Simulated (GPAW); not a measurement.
## InP: what the settings do to the optical spectrum

Settings are changed, step by step, from a base run on InP. The cell comes from an older database entry, whose edges can differ from later determinations, mostly by under a per cent.

Program: GPAW 26.7.0. Level of theory: DFT, PBE, plane-wave PAW (GPAW data sets), scalar-relativistic, RPA, optical limit. Results are calculated unless marked as measured.

The database entry behind the starting cell differs from later determinations by our own check (0.1 to 0.3 % short, probably kX units), so it need not match the best structure at ambient conditions.

## Step 1: The structure

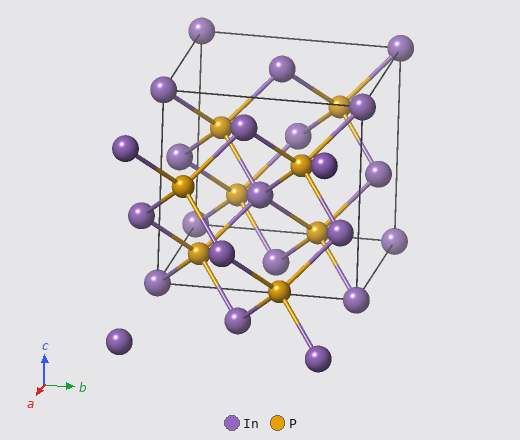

Start, viewed slightly off an axis; indium purple, phosphorus orange. 2×1×1 cells are drawn. This picture shows the conventional cell, with its axes. Bonds to atoms that aren't drawn are left out. Some periodic images of atoms are drawn too.

Structure file:

```cif
data_structure
_symmetry_space_group_name_H-M 'F-43m'
_symmetry_Int_Tables_number 216
_cell_length_a 5.8610
_cell_length_b 5.8610
_cell_length_c 5.8610
_cell_angle_alpha 90.000
_cell_angle_beta 90.000
_cell_angle_gamma 90.000
_cell_volume 201.33
loop_
_atom_site_label
_atom_site_type_symbol
_atom_site_symmetry_multiplicity
_atom_site_Wyckoff_symbol
_atom_site_fract_x
_atom_site_fract_y
_atom_site_fract_z
_atom_site_occupancy
In1 In 4 a 0.00000 0.00000 0.00000 1
P1 P 4 c 0.25000 0.25000 0.25000 1
```

## Step 2: Ground state

The self-consistent density comes first; it also tells whether there is a gap, which decides the occupations and the need for a Drude term.

This step: DFT, PBE, plane-wave PAW (GPAW data sets), scalar-relativistic, ground state (GPAW 26.7.0).

gs.py

```python
from ase import Atoms
from ase.dft.bandgap import bandgap
from gpaw import GPAW, PW, FermiDirac

atoms = Atoms(['In', 'P'],
              cell=[[0.000000000000, 2.930500000000, 2.930500000000],
                    [2.930500000000, 0.000000000000, 2.930500000000],
                    [2.930500000000, 2.930500000000, 0.000000000000]],
              scaled_positions=[[0.000000000000, 0.000000000000, 0.000000000000],
                                [0.750000000000, 0.750000000000, 0.750000000000]],
              pbc=[True, True, True])
atoms.calc = GPAW(mode=PW(500), xc='PBE', kpts={'size': (7, 7, 7), 'gamma': True},
                  occupations=FermiDirac(0.05), maxiter=150, txt='gs.txt')
print('energy (eV)', atoms.get_potential_energy())
print('Fermi level (eV)', atoms.calc.get_fermi_level())
print('valence electrons', atoms.calc.get_number_of_electrons())
print('gap (eV)', bandgap(atoms.calc, output=None)[0])
print('direct gap (eV)', bandgap(atoms.calc, direct=True, output=None)[0])
atoms.calc.write('gs.gpw')
```

Run with:

```bash
$ OMP_NUM_THREADS=1 python gs.py
```

Numbers of over 12 decimals in the logs are rounded to 6 here.

Output:

```text
__  _  _
 | _ |_)|_||  |
 |__||  | ||/\| - 26.7.0

Versions:
  Python: 3.12.14
  ASE:    3.29.0
  Numpy:  2.5.5
  Scipy:  1.18.1
  Libxc:  7.0.0

Input parameters:
  mode=PW(ecut=500.0),
  kpts=MonkhorstPack(size=(7, 7, 7), gamma=True),
  maxiter=150,
  occupations=Occupations(name='fermi-dirac', width=0.05, fixmagmom=False),
  xc=XC(name='PBE')

Diagonalizing LCAO Hamiltonian
Converting LCAO to pw mode

[...]
|          1 |        -9.181 |     2.000 |
|          2 |        -9.181 |     2.000 |
[...]
|         11 |         8.983 |     0.000 |
|         12 |         8.983 |     0.000 |

Gap: 0.709 eV
Transition (v -> c):
  (s=0, k=0, n=8, [0.00, 0.00, 0.00]) -> (s=0, k=0, n=9, [0.00, 0.00, 0.00])
No difference between direct/indirect transitions

--- standard output ---
energy (eV) -8.593269
Fermi level (eV) 5.303235
valence electrons 18.0
gap (eV) 0.709453
direct gap (eV) 0.709453
[key lines of the parts left out:]
Converged in 9 steps
Free energy:      -8.593273
dipole moment: (-16.909770, -16.909770, -16.909770)  # |e|*Ang
```

The job ended after 8.8 s (1 thread of Arm Neoverse V1, shared host; peak memory 0.14 GiB).

Read-outs, printed or worked out from the files:

```
energy                 : -8.593 eV
Fermi energy           : 5.303 eV
gap on the k-mesh      : 0.7095 eV
direct gap on the mesh : 0.7095 eV
electrons              : 18
```

There is a gap, 0.71 eV on this mesh (points off the mesh can give less), so no carriers' term is needed.

## Step 3: Bands for the response

The response needs many more empty bands than the density does.

This step: DFT, PBE, plane-wave PAW (GPAW data sets), scalar-relativistic, bands at fixed density (GPAW 26.7.0).

nscf.py

```python
from ase.dft.bandgap import bandgap
from gpaw import GPAW, FermiDirac

calc = GPAW('gs.gpw').fixed_density(kpts={'size': (10, 10, 10), 'gamma': True}, nbands=41, convergence={'bands': 35},
                                    occupations=FermiDirac(0.001), txt='nscf.txt')
print('gap (eV)', bandgap(calc, output=None)[0])
print('direct gap (eV)', bandgap(calc, direct=True, output=None)[0])
print('top band over the Fermi level (eV)', min(calc.get_eigenvalues(kpt=k)[34] for k in range(len(calc.get_ibz_k_points()))) - calc.get_fermi_level())
calc.write('full.gpw', mode='all')
```

Run with:

```bash
$ OMP_NUM_THREADS=1 python nscf.py
```

Output:

```text
Diagonalizing LCAO Hamiltonian
Converting LCAO to pw mode
convergence criteria:
- Maximum integral of absolute [eigenst]ate change: 4e-08 eV^2 / valence electron
maximum number of iterations: 150

SCF iterations
|iter     |      energy | eigst |  dens |
|iter:   1||             | +3.56 |       |
|iter:   2||             | +2.03 |       |
|iter:   3||             | +1.02 |       |
[...]
|iter:  14||             | -6.68 |       |
|iter:  15||             | -7.22 |       |
|iter:  16||             | -7.78c|       |
SCF steps: 16
  __  _  _
 | _ |_)|_||  |
 |__||  | ||/\| - 26.7.0

Versions:
  Python: 3.12.14
  ASE:    3.29.0
  Numpy:  2.5.5
  Scipy:  1.18.1
  Libxc:  7.0.0

Input parameters:
  mode=PW(ecut=500.0),
  convergence={'bands': 35},
  gpts=array([24, 24, 24]),
  kpts=MonkhorstPack(size=(10, 10, 10), gamma=True),
  maxiter=150,
  nbands=41,
  occupations=Occupations(name='fermi-dirac', width=0.001, fixmagmom=False),
  parallel={},
  xc=XC(name='PBE')

--- standard output ---
gap (eV) 0.709453
direct gap (eV) 0.709453
top band over the Fermi level (eV) 29.581225
```

Wall time 87 s (1 thread); peak memory 0.2 GiB.

## Step 4: Dielectric function, RPA

Transitions between filled and empty bands, summed over the zone, give the optical response, so mesh, band count and broadening shape it.

The induced potential is part of this response.

This step: DFT, PBE, plane-wave PAW (GPAW data sets), scalar-relativistic, RPA, optical limit (GPAW 26.7.0).

df.py

```python
from gpaw.response.df import DielectricFunction

df = DielectricFunction('full.gpw', frequencies={'type': 'nonlinear', 'domega0': 0.03, 'omega2': 8},
                        ecut=60,
                        eta=0.15,
                        nbands=35,
                        txt='df.txt')
for direction in ['x']:
    df.get_dielectric_function(xc='RPA', direction=direction, filename=f'df_{direction}.csv')
```

Run with:

```bash
$ OMP_NUM_THREADS=1 python df.py
```

Output:

```text
Using integrator: PointIntegrator
NonLinearFrequencyDescriptor(from 0.000 to 49.084 eV, 463 points)
Nonperiodic BCs:  [False False False]
Using integrator: PointIntegrator
NonLinearFrequencyDescriptor(from 0.000 to 49.084 eV, 463 points)
Nonperiodic BCs:  [False False False]

Calculating chi0 body with:
    Ground state adapter containing:
    Number of spins: 1
    Number of kpoints: 1000
    Number of irreducible kpoints: 47
    Number of completely occupied states: 9
    Number of partially occupied states: 9

    Linear response parametrization:
    q_c: [0.0, 0.0, 0.0]
[...]
Calculating chi0 optical extensions with:
    Ground state adapter containing:
    Number of spins: 1
    Number of kpoints: 1000
    Number of irreducible kpoints: 47
    Number of completely occupied states: 9
    Number of partially occupied states: 9

    Linear response parametrization:
    Number of frequency points: 463
    Planewave cutoff: 60.0
    Number of bands: 35
    Number of planewaves: 59
    Broadening (eta): 0.15
Integrating chi0 head and wings.

Symmetries of q_c:
    Direct symmetries (Uq -> q): 24
    Indirect symmetries (TUq -> q): 24
In total 48 allowed symmetries.

47 groups of equivalent kpoints. 95.3% reduction.

Integral kind: spectral function wings
```

Run time: 12 s. Hardware: 1 thread; peak memory 0.29 GiB.

This step gave:

* electronic dielectric constant ε∞, mean over x, y and z (by symmetry where fewer were run): 11.80
* centre of weight of the strongest loss peak in the window: 14.54 eV

The Im ε, E ∥ x has structure finer than the step of the table below, so its rows give means over 1 eV, whole bins alone (the curve runs from 0 to 21.9 eV). Peaks (eV: height): 0.7: 4.68, 4.2: 20.1, 5.1: 14.2.

Sum at mesh points, not converged in k; values under the direct gap are tails of Lorentzian lines. Table of Im ε, E ∥ x by photon energy; means over each step:

```csv
photon energy (eV),"Im ε, E ∥ x"
1,2.26
2,5.33
3,8.21
4,12.7
5,10.4
6,6.53
7,4.19
8,2.63
9,1.83
10,1.32
11,0.890
12,0.613
13,0.526
14,0.410
15,0.333
16,0.332
17,0.379
18,0.330
19,0.319
20,0.294
21,0.248
```

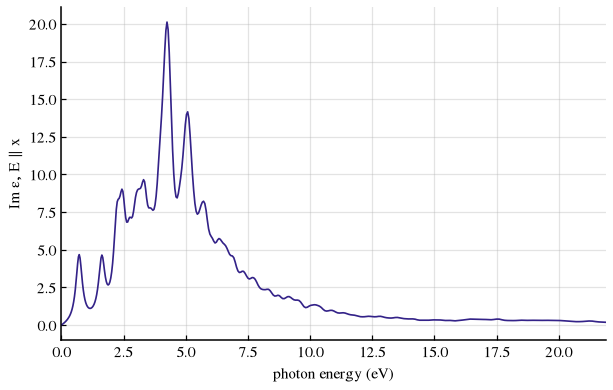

Im ε, E ∥ x, plotted against photon energy.

## Step 5: ALDA kernel

The adiabatic LDA kernel adds short-range exchange and correlation to the response; in crystals it binds no excitons.

This step: DFT, PBE, plane-wave PAW (GPAW data sets), scalar-relativistic, linear-response TDDFT with the ALDA kernel, optical limit (GPAW 26.7.0).

df.py, as its differences from that of step 4:

```diff
@@ -8,2 +8,2 @@
 for direction in ['x']:
-    df.get_dielectric_function(xc='RPA', direction=direction, filename=f'df_{direction}.csv')
+    df.get_dielectric_function(xc='ALDA', direction=direction, filename=f'df_{direction}.csv')
```

Run with:

```bash
$ OMP_NUM_THREADS=1 python df.py
```

Output:

```text
Using integrator: PointIntegrator
NonLinearFrequencyDescriptor(from 0.000 to 49.084 eV, 463 points)
Nonperiodic BCs:  [False False False]
Using integrator: PointIntegrator
NonLinearFrequencyDescriptor(from 0.000 to 49.084 eV, 463 points)
Nonperiodic BCs:  [False False False]

Calculating chi0 body with:
    Ground state adapter containing:
    Number of spins: 1
    Number of kpoints: 1000
    Number of irreducible kpoints: 47
    Number of completely occupied states: 9
    Number of partially occupied states: 9

    Linear response parametrization:
    q_c: [0.0, 0.0, 0.0]
[...]
Calculating chi0 optical extensions with:
    Ground state adapter containing:
    Number of spins: 1
    Number of kpoints: 1000
    Number of irreducible kpoints: 47
    Number of completely occupied states: 9
    Number of partially occupied states: 9

    Linear response parametrization:
    Number of frequency points: 463
    Planewave cutoff: 60.0
    Number of bands: 35
    Number of planewaves: 59
    Broadening (eta): 0.15
Integrating chi0 head and wings.

Symmetries of q_c:
    Direct symmetries (Uq -> q): 24
    Indirect symmetries (TUq -> q): 24
In total 48 allowed symmetries.

47 groups of equivalent kpoints. 95.3% reduction.

Integral kind: spectral function wings
```

Wall time 14 s (1 thread); peak memory 0.65 GiB.

This step gave:

| Item | Value |
| --- | --- |
| electronic dielectric constant ε∞, mean over x, y and z (by symmetry where fewer were run) | 12.35 |
| centre of weight of the strongest loss peak in the window | 14.60 eV |

The Im ε has structure finer than the step of the table below, so its rows give means over 1 eV, whole bins alone (the curve runs from 0 to 21.9 eV). Peaks (eV: height): base run 0.7: 4.68, 4.2: 20.1, 5.1: 14.2; ALDA kernel 0.7: 4.79, 4.2: 21.2, 5.0: 14.5.

The runs together. Table of Im ε by photon energy; means over each step:

```csv
photon energy (eV),base run,ALDA kernel
1,2.26,2.35
2,5.33,5.76
3,8.21,9.01
4,12.7,13.8
5,10.4,10.6
6,6.53,6.53
7,4.19,4.08
8,2.63,2.55
9,1.83,1.82
10,1.32,1.31
11,0.890,0.860
12,0.613,0.593
13,0.526,0.514
14,0.410,0.389
15,0.333,0.320
16,0.332,0.324
17,0.379,0.368
18,0.330,0.313
19,0.319,0.329
20,0.294,0.294
21,0.248,0.241
```

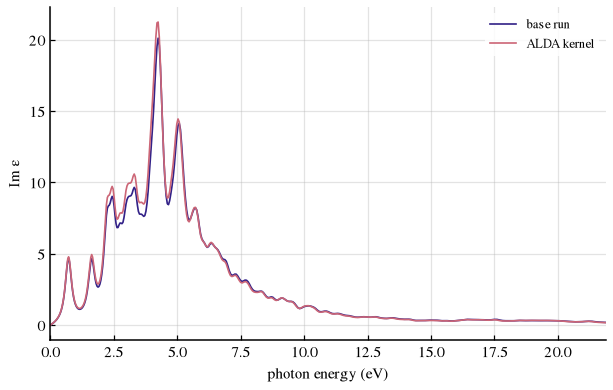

Im ε, plotted against photon energy.

ε∞ goes from 11.8 to 12.4 and the centre of weight of the strongest loss peak goes from 14.5 to 14.6 eV, at about the same cost with the bands' step included (this step alone took 14 s, against 12 s).

## Step 6: What came out

* electronic dielectric constant ε∞, mean over x, y and z (by symmetry where fewer were run) (RPA): 11.8
* centre of weight of the strongest loss peak in the window, first axis: 14.5 eV

ε∞ moves in “ALDA kernel” (+5 %). On the mesh the gap is 0.71 eV and the least direct gap 0.71 eV. In the base spectrum excitons and phonon-assisted transitions are missing; PBE gaps are as a rule too small, which pulls the onset down and ε∞ up. Spin-orbit coupling is left out although heavy atoms are present. In the base run the sum runs over mesh points 0.19 Å⁻¹ apart with no interpolation, so peaks are partly noise of the mesh; over so small a direct gap single mesh points weigh heavily, so ε∞, n and their changes from run to run can be far off.

[Machine, clock and banner lines and Python warnings are left out of the logs.]

[Logs are printed without paths, hosts, clocks, repeated set-up lines and the standing remarks that a program may print on its own settings, such as how far it seeks lower states.]

[Hosts, paths, dates, database ids (printed as entryN), source tags and the programs' standing remarks are cut or masked in the printed files.]
